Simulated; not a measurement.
# Relaxation around a Sn vacancy in SnO₂

A Sn vacancy in SnO₂, a crystal with space group Pnnm: charge state −2, in a supercell of 71 atoms whose total spin moment was set to 2 μB. The atoms were relaxed with PBEsol.

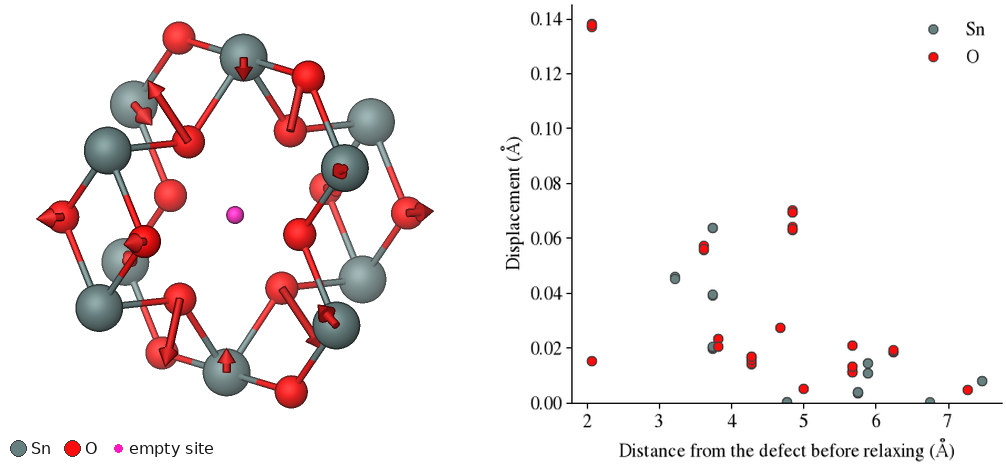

Left: the surroundings of the defect before relaxing, with arrows 11 times as long as the displacements. Right: how far each atom moves.

The nearest neighbours of the empty site are six O. Their distance from it grows from 2.07 to 2.15 Å on average. They don't all do so alike: afterwards they lie between 2.06 and 2.20 Å away. The largest displacement is 0.14 Å; beyond 4.8 Å, half the shortest distance between a defect and its periodic image, no atom moves by more than 0.08 Å.

The run (relaxation of atoms, PBEsol, spin-polarised, Sn23O48, 71 atoms, charge -2, k-mesh 1×1×1, cutoff 420 eV) took 6.8 min on 4 threads of Arm Neoverse V2, shared host.
